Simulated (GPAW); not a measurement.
# The Ag L₃ edge of TiAg

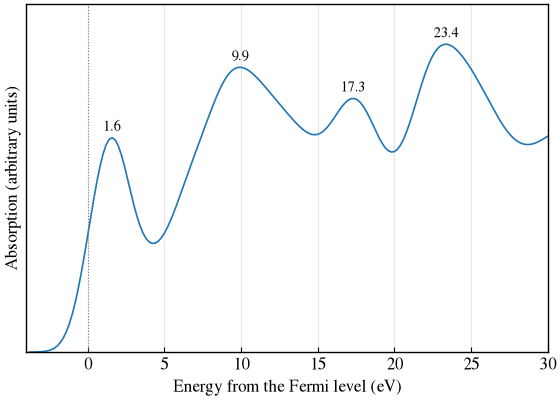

TiAg, tetragonal, space group P4/mmm (No. 123), with a = 2.902 Å and c = 4.077 Å. Nearest to the absorbing atom are eight Ti at 2.89 Å and four Ag at 2.90 Å. The Ag L₃ edge was computed with PBE in GPAW, from dipole transitions into the empty bands. One of the 8 atoms of the repeated cell carries a core hole, and the excited electron sits in the lowest empty state. Each line is drawn as a Gaussian of 2.4 eV full width that widens to 3.5 eV at 25 eV.

The strongest maximum lies 23.4 eV above the Fermi level, with others at 1.6 eV, 9.9 eV and 17.3 eV. Half of the greatest height is reached at 0.4 eV. Only the L₃ part is shown: the L₂ edge isn't added. With holes 5.8 Å apart the shape may not be converged with the size of the cell.

What the underlying runs cost (GPAW, PBE, TiAg, cutoff 430 eV), all on 4 MPI ranks of Intel Xeon Platinum 8488C (Sapphire Rapids), shared host:

| run | atoms | k-mesh | spectrum's k-mesh | empty bands | core hole | wall time |
| --- | --- | --- | --- | --- | --- | --- |
| SCF | 2 | 9×9×6 | – | – | – | 7.6 s |
| core-level spectrum | 8 | 6×6×6 | 6×6×6 | 105 | XCH | 87 s |
